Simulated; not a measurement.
# How the valence spectrum of CdSe changes with photon energy

Cadmoselite (CdSe), hexagonal, space group P6₃mc (No. 186); a = 4.300 Å and c = 7.020 Å. Calculated with the r²SCAN functional (a plane-wave cutoff of 500 eV and 6 × 6 × 4 k-points); the density of states was taken on 12 × 12 × 6 k-points. Each shell's density of states is weighted with its atomic cross section and its angular factor (unpolarised light, analyser at 60°) and broadened (Gaussian of 0.15 eV, Lorentzian of 0.05 eV growing by 0.05 eV per eV of depth).

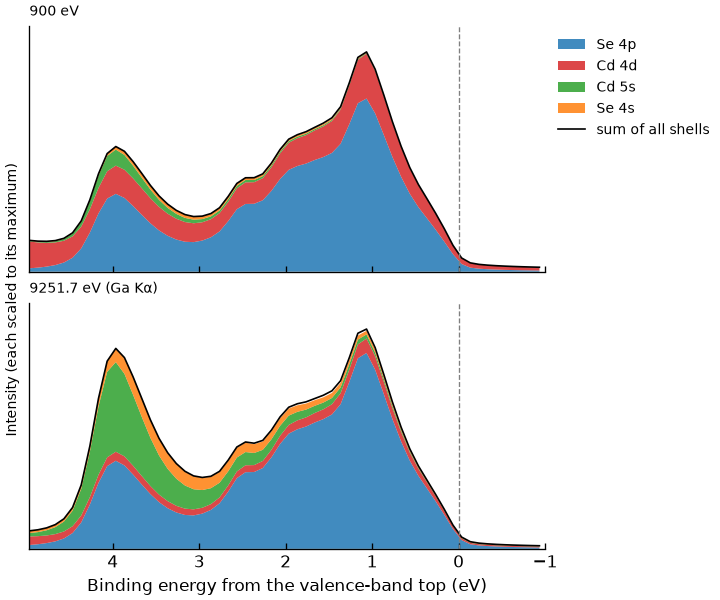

At 900 eV the plotted intensity is mainly Se 4p (68 %) with Cd 4d (26 %). At 9251.7 eV the plotted intensity is mainly Se 4p (68 %) with Cd 5s (17 %). The share of Cd 5s grows the most on going to the higher photon energy. Between 900 and 9251.7 eV the cross section per electron falls by a factor of 1400 for Cd 4d and of 410 for Se 4p. Other strong lines lie outside the plot: Cd 4d at 7.9 eV and Se 4s at 12.6 eV. Measured levels of such inner shells lie deeper. Spin–orbit coupling, left out here, splits the Cd 4d line. With the lifetime broadening chosen here, their tails reach into the plot and count in the shares.

Kohn–Sham levels stand in for ionisation energies here, which is an approximation.

Cost of the run (SCF, bands and DOS, r2SCAN, CdSe, 4 atoms, k-mesh 6×6×4, cutoff 500 eV, dense mesh 12×12×6): 60 s of wall time on 2 threads of Arm Neoverse V2, shared host.
